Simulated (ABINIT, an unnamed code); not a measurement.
# SiC (Moissanite 3C): response to strain, field and displacements, part 2 of 4

Aim: elastic and dielectric response of SiC (Moissanite 3C).

ABINIT 10.8.3; DFT LDA, scalar-relativistic, plane waves, PseudoDojo norm-conserving pseudopotentials.

So far. Step 3 (Relaxation): The volume changes by -2.2 % in this run and stands -2.2 % from the first cell. The relaxed cell has a = 4.326 Å (conventional setting).

### Step 6. Zone-centre response

The derivative of the wavefunctions by k comes first, since the response to a field is built on it; then the field and the displacements that symmetry doesn't supply are solved at q = 0. Strain perturbations add the elastic and piezoelectric tensors.

It reads the wavefunctions written in step 4.

dfpt_gamma.abi reads:

```
ndtset 2

# common to the responses
getwfk_filepath "gso_WFK"
kptopt 2
nqpt 1
qpt 0.0 0.0 0.0
asr 0
chneut 0

# d/dk
rfelfd1 2
rfdir1 1 1 1
iscf1 -3
tolwfr1 1.0d-20

# displacements, field, strain
rfphon2 1
rfatpol2 1 2
rfdir2 1 1 1
rfelfd2 3
getddk2 1
rfstrs2 3
tolvrs2 1.0d-10
prtwf2 0

# basis, mesh and filling
ecut 46.0
ecutsm 3.0
ngkpt 8 8 8
nshiftk 4
shiftk 
    0.5 0.5 0.5
    0.5 0.0 0.0
    0.0 0.5 0.0
    0.0 0.0 0.5
istwfk *1
occopt 1
nband 4
nstep 100
diemac 9.0
prtebands 0
prtgsr 0
useylm 1

# cell and atoms
acell 5.780194036 5.780194036 5.780194036
rprim 
    -0.7071067812 0.0 0.7071067812
    0.0 0.7071067812 0.7071067812
    -0.7071067812 0.7071067812 0.0
ntypat 2
znucl 14 6
natom 2
typat 1 2
xred 
    0.0 0.0 0.0
    0.25 0.25 0.25
pp_dirpath "./pseudo"
pseudos "Si.upf, C.upf"
```

The run is started by

```bash
$ OMP_NUM_THREADS=1 mpirun -n 4 abinit dfpt_gamma.abi > dfpt_gamma.log
```

Numbers of over 12 decimals in the logs are rounded to 6 here.

dfpt_gamma.abo, the main output file:

```text
[banners, grids, parts of the stress and lines that vanish by symmetry left out]
- input  file    -> dfpt_gamma.abi
- output file    -> dfpt_gamma.abo
- root for input  files -> dfpt_gammai
[...]
DATASET    1 : space group F-4 3 m (#216); Bravais cF (face-center cubic)
[...]
nfft =       46656          nkpt =        1024
[...]
DATASET    2 : space group F-4 3 m (#216); Bravais cF (face-center cubic)
[...]
nfft =       46656          nkpt =        1024
[...]
== DATASET  1 ==================================================================
[...]
cutoff_energies: {ecut:  46.0, pawecutdg:  -1.0, }
[...]
-  6.00000   4.00000  180309                  znucl, zion, pspdat
[...]
Perturbation : derivative vs k along direction   1
[...]
-ETOT  1  -13.935467427889     -1.394E+01 3.304E-01 0.000E+00
 ETOT  2  -13.980119910552     -4.465E-02 4.212E-03 0.000E+00
 ETOT  3  -13.980427702637     -3.078E-04 3.028E-05 0.000E+00
 ETOT  4  -13.980430494542     -2.792E-06 3.459E-07 0.000E+00
 ETOT  5  -13.980430523331     -2.879E-08 4.224E-09 0.000E+00
[...]
At SCF step   12   max residual=  1.00E-20 < tolwfr=  1.00E-20 =>converged.
[...]
Perturbation : derivative vs k along direction   2
[...]
-ETOT  1  -13.935467427721     -1.394E+01 3.304E-01 0.000E+00
[...]
At SCF step   12   max residual=  1.00E-20 < tolwfr=  1.00E-20 =>converged.
[...]
Perturbation : derivative vs k along direction   3
[...]
-ETOT  1  -13.935467427553     -1.394E+01 3.304E-01 0.000E+00
[...]
At SCF step   12   max residual=  1.00E-20 < tolwfr=  1.00E-20 =>converged.
[...]
1        1       1.9220891953    0.0000000000
     1        2      -0.9610445976   -0.0000000000
     1        3      -0.9610445976   -0.0000000000
     2        1      -0.9610445976   -0.0000000000
     2        2       1.9220891953    0.0000000000
     2        3       0.9610445976    0.0000000000
     3        1      -0.9610445976   -0.0000000000
     3        2       0.9610445976    0.0000000000
     3        3       1.9220891953    0.0000000000
[...]
== DATASET  2 ==================================================================
[...]
cutoff_energies: {ecut:  46.0, pawecutdg:  -1.0, }
[...]
Perturbation : displacement of atom   1   along direction   1
[...]
-ETOT  1   6.888000     -4.533E+01 3.132E-01 3.924E+02
[...]
At SCF step    9       vres2   =  8.08E-13 < tolvrs=  1.00E-10 =>converged.
[...]
Perturbation : displacement of atom   2   along direction   1
[...]
-ETOT  1   8.837733     -5.692E+02 1.609E+00 6.782E+03
[...]
At SCF step    9       vres2   =  6.69E-11 < tolvrs=  1.00E-10 =>converged.
[...]
Perturbation : homogeneous electric field along direction   1
[...]
-ETOT  1  -110.45670661401     -1.105E+02 5.209E+00 1.078E+04
[...]
At SCF step    9       vres2   =  6.71E-11 < tolvrs=  1.00E-10 =>converged.
[...]
-ETOT  1   2.314935     -6.509E+00 3.240E-01 1.573E+03
[...]
At SCF step    9       vres2   =  3.90E-11 < tolvrs=  1.00E-10 =>converged.
[...]
-ETOT  1   2.314991     -6.509E+00 3.240E-01 1.573E+03
[...]
-ETOT  1   2.314857     -6.509E+00 3.240E-01 1.573E+03
[...]
-ETOT  1   1.854916     -5.463E+00 8.439E-02 2.792E+03
[...]
-ETOT  1   1.854917     -5.463E+00 8.439E-02 2.792E+03
[...]
At SCF step    8       vres2   =  6.15E-12 < tolvrs=  1.00E-10 =>converged.
[...]
-ETOT  1   1.854923     -5.463E+00 8.439E-02 2.792E+03
[...]
ETOT  7   1.321088     -2.649E-10 6.020E-12 8.219E-09
 ETOT  8   1.321088     -3.483E-12 8.883E-14 6.053E-12
 At SCF step    8       vres2   =  6.05E-12 < tolvrs=  1.00E-10 =>converged.
[...]
Dielectric tensor, in cartesian coordinates,
[...]
1    4   1    4         6.8699815199        -0.0000000000
   1    4   2    4        -0.0000000000        -0.0000000000
   1    4   3    4        -0.0000000000        -0.0000000000
   2    4   1    4        -0.0000000000        -0.0000000000
   2    4   2    4         6.8699815199        -0.0000000000
   2    4   3    4        -0.0000000000        -0.0000000000
   3    4   1    4        -0.0000000000        -0.0000000000
   3    4   2    4         0.0000000000        -0.0000000000
   3    4   3    4         6.8699815199        -0.0000000000
  Effective charges, in cartesian coordinates,
[...]
1    1   1    4         2.7222857260         0.0000000000
   2    1   1    4        -0.0000000000         0.0000000000
   3    1   1    4         0.0000000000         0.0000000000
   1    2   1    4        -2.7223494976         0.0000000000
   2    2   1    4        -0.0000000000         0.0000000000
[...]
Effective charges, in cartesian coordinates,
[...]
Rigid-atom elastic tensor , in cartesian coordinates,
[...]
Rigid-atom proper piezoelectric tensor, in cartesian coordinates,
[...]
2    4   2    6         0.0158187905         0.0000000000
   2    4   3    6         0.0000000000         0.0000000000
   3    4   1    5         0.0000000000         0.0000000000
   3    4   2    5        -0.0000000000         0.0000000000
   3    4   3    5        -0.0000000000         0.0000000000
   3    4   1    6         0.0000000000         0.0000000000
   3    4   2    6         0.0000000000         0.0000000000
   3    4   3    6         0.0158187905         0.0000000000
  Phonon wavevector (reduced coordinates) :  0.00000  0.00000  0.00000
 Phonon energies in Hartree :
[...]
Phonon frequencies in cm-1    :
-  4.388098E-01  4.388099E-01  4.388102E-01  7.979779E+02  7.979779E+02
-  7.979779E+02
  Phonon at Gamma, with non-analyticity in the
[...]
Phonon energies in Hartree :
[...]
Phonon frequencies in cm-1    :
-  4.388098E-01  4.388099E-01  4.388354E-01  7.979779E+02  7.979779E+02
-  9.739454E+02
  Phonon at Gamma, with non-analyticity in the
[...]
Phonon energies in Hartree :
[...]
Phonon frequencies in cm-1    :
-  4.388098E-01  4.388102E-01  4.388351E-01  7.979779E+02  7.979779E+02
-  9.739454E+02
  Phonon at Gamma, with non-analyticity in the
[...]
Phonon energies in Hartree :
[...]
Phonon frequencies in cm-1    :
-  4.388099E-01  4.388102E-01  4.388350E-01  7.979779E+02  7.979779E+02
-  9.739454E+02
[...]
fcart2     0.0000000000E+00  0.0000000000E+00  0.0000000000E+00
           strten2     0.0000000000E+00  0.0000000000E+00  0.0000000000E+00
================================================================================
```

Numbers from this step:

* miss of the charge sum rule: 6.38e-5 e
* largest acoustic frequency at the zone centre before the sum rule: 0.44 cm⁻¹
* highest optical zone-centre mode (no LO-TO term): 798.0 cm⁻¹
* lowest optical zone-centre mode: 798.0 cm⁻¹
* mean high-frequency dielectric constant: 6.87
* largest Born charge in size (third of the trace): 2.722 e

Born charge (rows field, columns displacement), before the sum rule (e), principal values of the symmetric part by kind of site:

```csv
atom,atoms with these values,low,middle,high,mean
Si1,1,2.72,2.72,2.72,2.72
C2,1,-2.72,-2.72,-2.72,-2.72
```

In full for C2:

```
-2.72  0.00  0.00
 0.00 -2.72  0.00
 0.00  0.00 -2.72
```

High-frequency dielectric tensor:

```
6.87 0.00 0.00
0.00 6.87 0.00
0.00 0.00 6.87
```

The acoustic modes at Γ come out as far as 0.4 cm⁻¹ from zero, where they should vanish, a small numerical error; the Born charges miss their sum rule by 6.4e-5 e, which is good.

### Step 7. Modes with the sum rule

anaddb reads the merged derivatives, imposes the acoustic sum rule and charge neutrality, and adds the LO-TO term along chosen directions. Relaxed-ion constants follow from the clamped ones, the internal strain and the force constants.

anaddb.abi reads:

```
ddb_filepath "gamma_DDB"
output_file "anaddb.abo"
outdata_prefix "anaddb"
asr 1
chneut 1
enunit 2
eivec 1
nph1l 1
qph1l 0.0 0.0 0.0 1.0
dieflag 3
nph2l 3
qph2l 
    1.0 0.0 0.0 0.0
    0.0 0.0 1.0 0.0
    1.0 1.0 1.0 0.0
elaflag 3
instrflag 1
piezoflag 3
```

mrgddb.in reads:

```
gamma_DDB
merged
2
dfpt_gammao_DS2_DDB
gso_DDB
```

The run is started by

```bash
$ mrgddb < mrgddb.in > mrgddb.log
$ OMP_NUM_THREADS=1 anaddb anaddb.abi > anaddb.log
```

anaddb.abo, the main output file:

```text
[banners, grids, parts of the stress and lines that vanish by symmetry left out]
-outvars_anaddb: echo values of input variables ----------------------

 Flags :
[...]
Dielectric Tensor and Effective Charges
[...]
Effective charge tensors after
[...]
Phonon wavevector (reduced coordinates) :  0.00000  0.00000  0.00000
 Phonon energies in Hartree :
[...]
Phonon energies in meV     :
-  0.000000E+00  0.000000E+00  0.000000E+00  9.893661E+01  9.893661E+01
-  9.893661E+01
 Phonon frequencies in cm-1    :
-  0.000000E+00  0.000000E+00  0.000000E+00  7.979776E+02  7.979776E+02
-  7.979776E+02
 Phonon frequencies in Thz     :
-  0.000000E+00  0.000000E+00  0.000000E+00  2.392277E+01  2.392277E+01
-  2.392277E+01
 Phonon energies in Kelvin  :
-  0.000000E+00  0.000000E+00  0.000000E+00  1.148112E+03  1.148112E+03
-  1.148112E+03
[...]
-  1  0.00000000E+00  3.28556488E-07 -3.69884995E-03
-     0.00000000E+00  0.00000000E+00  0.00000000E+00
-  2  0.00000000E+00  3.28556491E-07 -3.69884998E-03
-     0.00000000E+00  0.00000000E+00  0.00000000E+00
[...]
-  1  0.00000000E+00 -3.69884995E-03 -3.28556488E-07
-     0.00000000E+00  0.00000000E+00  0.00000000E+00
-  2  0.00000000E+00 -3.69884998E-03 -3.28556491E-07
-     0.00000000E+00  0.00000000E+00  0.00000000E+00
[...]
-  1  3.69884996E-03  0.00000000E+00  0.00000000E+00
-     0.00000000E+00  0.00000000E+00  0.00000000E+00
-  2  3.69885000E-03  0.00000000E+00  0.00000000E+00
-     0.00000000E+00  0.00000000E+00  0.00000000E+00
[...]
-  1  2.36989861E-07  0.00000000E+00  2.41888500E-03
-     0.00000000E+00  0.00000000E+00  0.00000000E+00
-  2 -5.54156913E-07  0.00000000E+00 -5.65611473E-03
-     0.00000000E+00  0.00000000E+00  0.00000000E+00
[...]
-  1  0.00000000E+00 -2.41888501E-03  0.00000000E+00
-     0.00000000E+00  0.00000000E+00  0.00000000E+00
-  2 -1.87752190E-07  5.65611475E-03  0.00000000E+00
-     0.00000000E+00  0.00000000E+00  0.00000000E+00
[...]
-  1  2.41888499E-03  0.00000000E+00 -2.36990969E-07
-     0.00000000E+00  0.00000000E+00  0.00000000E+00
-  2 -5.65611472E-03 -1.87744545E-07  5.54159504E-07
-     0.00000000E+00  0.00000000E+00  0.00000000E+00
[...]
-     1         -0.000000    -0.000000     0.000000     0.000000
-     2         -0.000000     0.000000     0.000000     0.000000
-     3         -0.000000    -0.000000    -0.000000     0.000000
-     4          0.000350     0.000049     3.573474     3.573474
-     5          0.000119    -3.573474     0.000049     3.573474
-     6          3.573474     0.000119    -0.000350     3.573474
[...]
-   1     Real    0.0000E+00  0.0000E+00  0.0000E+00  0.0000E+00  0.0000E+00  0.0000E+00  0.0000E+00
[...]
-   2     Real    0.0000E+00  0.0000E+00  0.0000E+00  0.0000E+00  0.0000E+00  0.0000E+00  0.0000E+00
[...]
-   3     Real    0.0000E+00  0.0000E+00  0.0000E+00  0.0000E+00  0.0000E+00  0.0000E+00  0.0000E+00
[...]
-   4     Real    4.6387E-12  9.1997E-14  4.8324E-04  6.5325E-13  4.7345E-08  6.6676E-09  4.8324E-04
[...]
-   5     Real    5.3247E-13  4.8324E-04  9.1953E-14 -1.6041E-08  2.2127E-13 -6.6660E-09  4.8324E-04
[...]
-   6     Real    4.8324E-04  5.3243E-13  4.6387E-12  1.6040E-08 -4.7346E-08 -1.5716E-12  4.8324E-04
[...]
Phonon at Gamma, with non-analyticity in the
[...]
Phonon energies in Hartree :
[...]
Phonon energies in meV     :
-  0.000000E+00  0.000000E+00  0.000000E+00  9.893661E+01  9.893661E+01
-  1.207536E+02
 Phonon frequencies in cm-1    :
-  0.000000E+00  0.000000E+00  0.000000E+00  7.979776E+02  7.979776E+02
-  9.739437E+02
 Phonon frequencies in Thz     :
-  0.000000E+00  0.000000E+00  0.000000E+00  2.392277E+01  2.392277E+01
-  2.919810E+01
 Phonon energies in Kelvin  :
-  0.000000E+00  0.000000E+00  0.000000E+00  1.148112E+03  1.148112E+03
-  1.401288E+03
[...]
-  1  0.00000000E+00  3.27568655E-07 -3.69884995E-03
-     0.00000000E+00  0.00000000E+00  0.00000000E+00
-  2  0.00000000E+00  3.27568658E-07 -3.69884998E-03
-     0.00000000E+00  0.00000000E+00  0.00000000E+00
[...]
Phonon at Gamma, with non-analyticity in the
[...]
Phonon energies in Hartree :
[...]
Phonon energies in meV     :
-  0.000000E+00  0.000000E+00  0.000000E+00  9.893661E+01  9.893661E+01
-  1.207536E+02
 Phonon frequencies in cm-1    :
-  0.000000E+00  0.000000E+00  0.000000E+00  7.979776E+02  7.979776E+02
-  9.739437E+02
 Phonon frequencies in Thz     :
-  0.000000E+00  0.000000E+00  0.000000E+00  2.392277E+01  2.392277E+01
-  2.919810E+01
 Phonon energies in Kelvin  :
-  0.000000E+00  0.000000E+00  0.000000E+00  1.148112E+03  1.148112E+03
-  1.401288E+03
[...]
Phonon at Gamma, with non-analyticity in the
[...]
Phonon energies in Hartree :
[...]
Phonon energies in meV     :
-  0.000000E+00  0.000000E+00  0.000000E+00  9.893661E+01  9.893661E+01
-  1.207536E+02
 Phonon frequencies in cm-1    :
-  0.000000E+00  0.000000E+00  0.000000E+00  7.979776E+02  7.979776E+02
-  9.739437E+02
 Phonon frequencies in Thz     :
-  0.000000E+00  0.000000E+00  0.000000E+00  2.392277E+01  2.392277E+01
-  2.919810E+01
 Phonon energies in Kelvin  :
-  0.000000E+00  0.000000E+00  0.000000E+00  1.148112E+03  1.148112E+03
-  1.401288E+03
[...]
-  1  0.00000000E+00 -3.69884992E-03  5.51648904E-07
-     0.00000000E+00  0.00000000E+00  0.00000000E+00
-  2  0.00000000E+00 -3.69884995E-03  5.51652269E-07
-     0.00000000E+00  0.00000000E+00  0.00000000E+00
[...]
-  1  3.69884997E-03  0.00000000E+00  0.00000000E+00
-     0.00000000E+00  0.00000000E+00  0.00000000E+00
-  2  3.69884999E-03  0.00000000E+00  0.00000000E+00
-     0.00000000E+00  0.00000000E+00  0.00000000E+00
[...]
-  1  4.58107459E-04  1.43470873E-03 -1.89281618E-03
-     0.00000000E+00  0.00000000E+00  0.00000000E+00
-  2 -1.07119948E-03 -3.35480073E-03  4.42600021E-03
-     0.00000000E+00  0.00000000E+00  0.00000000E+00
[...]
-  1  1.92114740E-03 -1.35730640E-03 -5.63841004E-04
-     0.00000000E+00  0.00000000E+00  0.00000000E+00
-  2 -4.49224752E-03  3.17380972E-03  1.31843780E-03
-     0.00000000E+00  0.00000000E+00  0.00000000E+00
[...]
Direction                     Dielectric constant
[...]
Elastic Tensor (clamped ion) (unit:10^2GP):
[...]
Elastic Tensor (relaxed ion) (unit:10^2GP):
[...]
Calculation of the tensor related to piezoelectric effetc
[...]
Proper piezoelectric constants (clamped ion) (unit:c/m^2)
[...]
Proper piezoelectric constants (relaxed ion) (unit:c/m^2)
[...]
-0.00000000     -0.04233642      0.00000000
     -0.00000000      0.00000000     -0.04233643
-
```

This step gave:

```
miss of the charge sum rule          : 6.40e-5 e
mean static dielectric constant      : 10.23
highest mode moved by the LO-TO term : 973.9 cm⁻¹
```

No LO-TO term; unit eigenvectors of the mass-weighted matrix, from anaddb's displacements. The modes at Γ (shares of kinetic energy by element, %):

```csv
mode,frequency (cm⁻¹),symmetry,Si %,C %
1,0.0,acoustic,70,30
2,0.0,acoustic,70,30
3,0.0,acoustic,70,30
4,798.0,T2,30,70
5,798.0,T2,30,70
6,798.0,T2,30,70
```

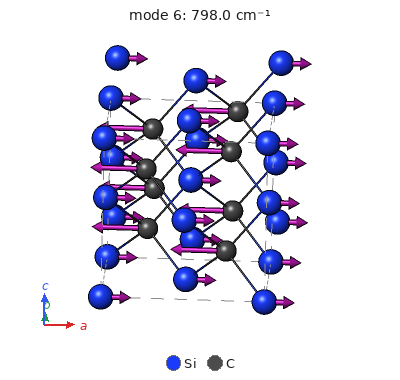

Displacement patterns of mode 6 at Γ; arrows are exaggerated. Bonds to atoms that aren't drawn are left out. 1×2×1 conventional cells are drawn. Some periodic images of atoms are drawn too.

Trace of the oscillator strength, degenerate modes summed. Lines of the infrared spectrum (strongest = 100):

```csv
position (cm⁻¹),lines merged,"IR intensity, relative"
798,3,100
```

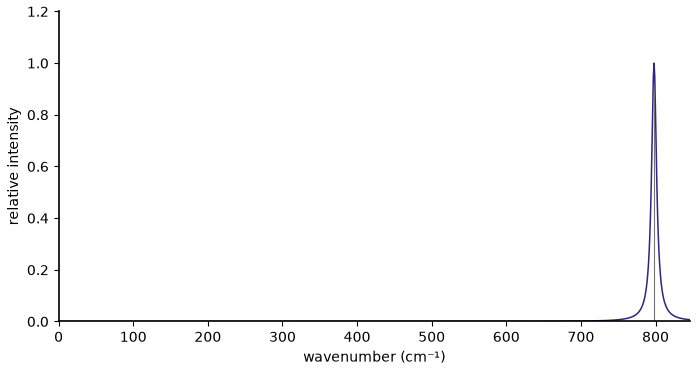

The infrared spectrum, broadened with Lorentzians of width 8 cm⁻¹; bars mark the lines.

Static dielectric tensor (ions relaxed, fixed cell):

```
10.23  0.00  0.00
 0.00 10.23  0.00
 0.00  0.00 10.23
```

C, clamped ions (GPa):

```
403.4 140.7 140.7   0.0   0.0   0.0
140.7 403.4 140.7   0.0   0.0   0.0
140.7 140.7 403.4   0.0   0.0   0.0
  0.0   0.0   0.0 284.6   0.0   0.0
  0.0   0.0   0.0   0.0 284.6   0.0
  0.0   0.0   0.0   0.0   0.0 284.6
```

C, relaxed ions (GPa):

```
403.4 140.7 140.7   0.0   0.0   0.0
140.7 403.4 140.7   0.0   0.0   0.0
140.7 140.7 403.4   0.0   0.0   0.0
  0.0   0.0   0.0 254.5   0.0   0.0
  0.0   0.0   0.0   0.0 254.5   0.0
  0.0   0.0   0.0   0.0   0.0 254.5
```

Piezoelectric e, clamped ions (C/m²). Tensor:

```csv
field along,xx,yy,zz,yz,xz,xy
x,0,0,0,0.9051,0,0
y,0,0,0,0,0.9051,0
z,0,0,0,0,0,0.9051
```

Piezoelectric e, relaxed ions (C/m²). Tensor:

```csv
field along,xx,yy,zz,yz,xz,xy
x,0,0,0,-0.0423,0,0
y,0,0,0,0,-0.0423,0
z,0,0,0,0,0,-0.0423
```

The rule moves no optical mode by more than 0.1 cm⁻¹.

(Continued in part 3 of 4.)

[Host names and launcher messages were left out of these logs when they were recorded.]

[Logs are printed without paths, hosts, clocks, repeated set-up lines and the standing remarks that a program may print on its own settings, such as how far it seeks lower states.]

[Hosts, paths, dates, database ids (printed as entryN), source tags and the programs' standing remarks are cut or masked in the printed files.]
